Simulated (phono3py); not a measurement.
# Lattice thermal conductivity of PbSe from first principles

Clausthalite (PbSe) in the cubic space group Fm3̄m; a = 6.178 Å. r²SCAN force constants from the unnamed code, conductivity by phono3py; third-order terms from a 3 × 3 × 3 supercell, between atoms up to 4.5 Å apart, 17 × 17 × 17 phonon wavevectors.

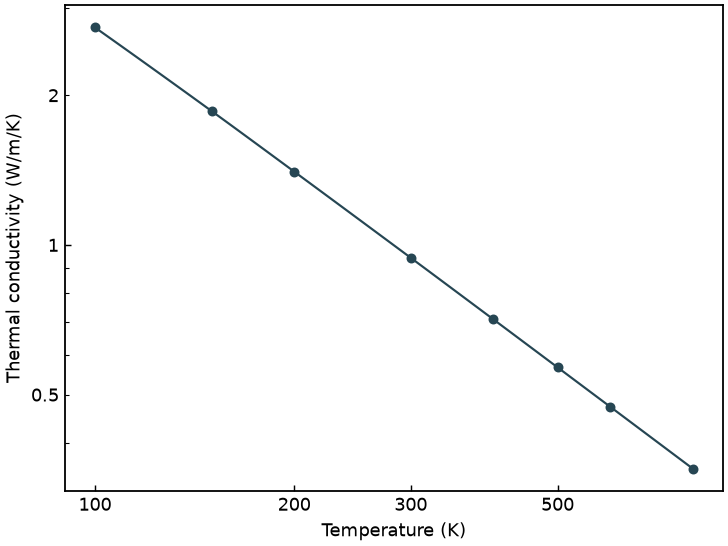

At 300 K the lattice conducts 0.94 W/m/K. From 300 K up the conductivity falls as T to the power −1.00, close to the 1/T that scattering between three phonons gives. Three-phonon scattering and scattering by natural isotopes are included in the relaxation-time approximation, which counts normal processes as resistive and so tends to lie low. Four-phonon processes, which would lower the values, aren't included, nor are surfaces and defects, which limit real samples at low temperature.

The lowest polar modes of PbSe at the zone centre depend strongly on volume, functional and k-points, so their values here are no measure of the real ones.

Values given without a source come from calculations.

The run (phono3py, three-phonon scattering from given force constants, r2SCAN, PbSe, 2 atoms in the unit cell, supercell 6×6×6, third-order supercell 3×3×3, dense mesh 17×17×17) took 31 s on 8 threads of Arm Neoverse N1, shared host. The earlier runs whose files it reads are not counted.
